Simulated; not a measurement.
# Which phonons of Pd the electrons damp

Palladium (Pd, space group Fm3̄m, No. 225); a = 3.945 Å. Computed with PBE: phonons by linear response on 6 × 6 × 6 wavevectors and couplings interpolated to a 24 × 24 × 24 mesh, at the computed lattice constants. The area of each dot shows the half width of that phonon.

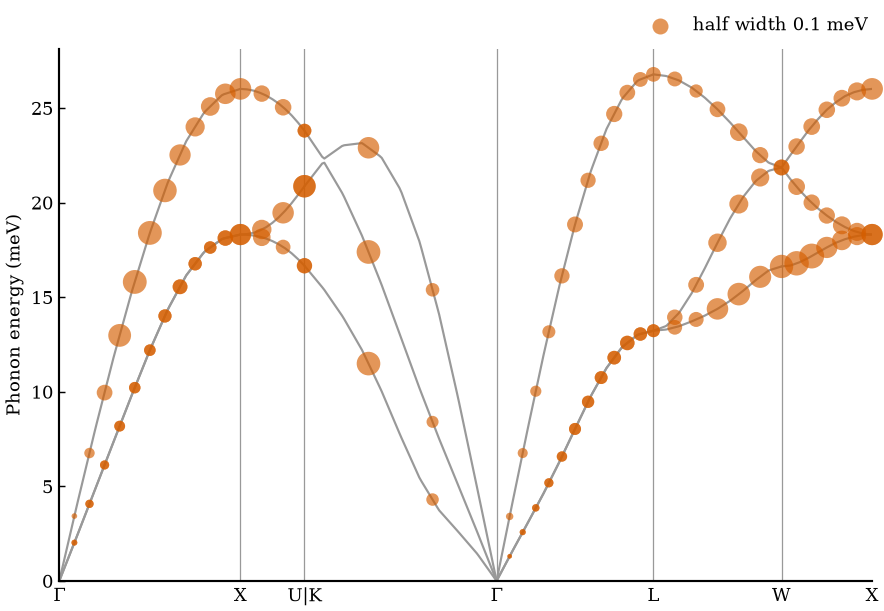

Phonons decay into electron–hole pairs, which gives them a width. The largest half width on these lines is 0.24 meV, for a phonon of 17.2 meV between W and X, about 33 % of the way from W. Dots stand at the 42 wavevectors for which widths are at hand; bare stretches of the lines say nothing on damping. Summed over the whole zone the coupling constant is λ = 0.36. Halving the mesh of the coupling within this run changes λ by 6 %, so it is settled no better than that.

The run (DFPT phonons and electron-phonon coupling, PBE, Pd, 1 atom, k-mesh 18×18×18, cutoff 420 eV, q-mesh 6×6×6, dense mesh 24×24×24) took 13 min on 4 threads of Arm Neoverse V2, shared host.
